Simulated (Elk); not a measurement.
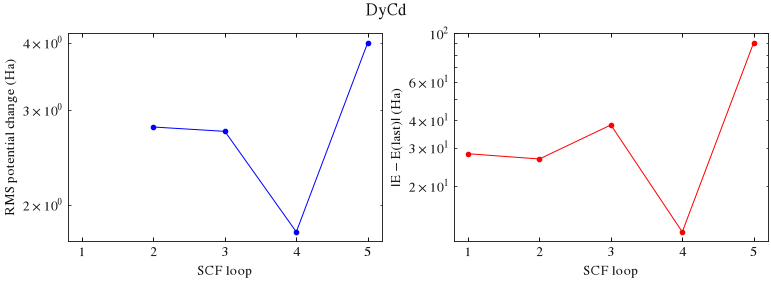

The plot shows the SCF loops of a calculation: RMS potential change, distance of the total energy from its last value. The target for the potential change is 10⁻⁶ Ha, and the program also tests an averaged energy change.

- system: DyCd (Pm-3m, 2 atoms in the cell)
- method: DFT, PBE, all-electron APW+lo, Dirac cores, scalar-relativistic bands (Elk 11.2.3, patched build); R·Gmax 8, smearing of 0.082 eV, 8×8×8 k-mesh, collinear spins
Setting under test: maxscl = 6.

### Was self-consistency reached?

The run gave up at step 6 without converging. The potential change never comes down: it stays between about 1.8 and 4.

### Read the potential change at the first and at the last step drawn.

It starts near 2.8 and ends near 4 Ha.

The Elk run behind this (2 atoms in its input) lasted 41 s of wall time on one thread (processor not recorded).
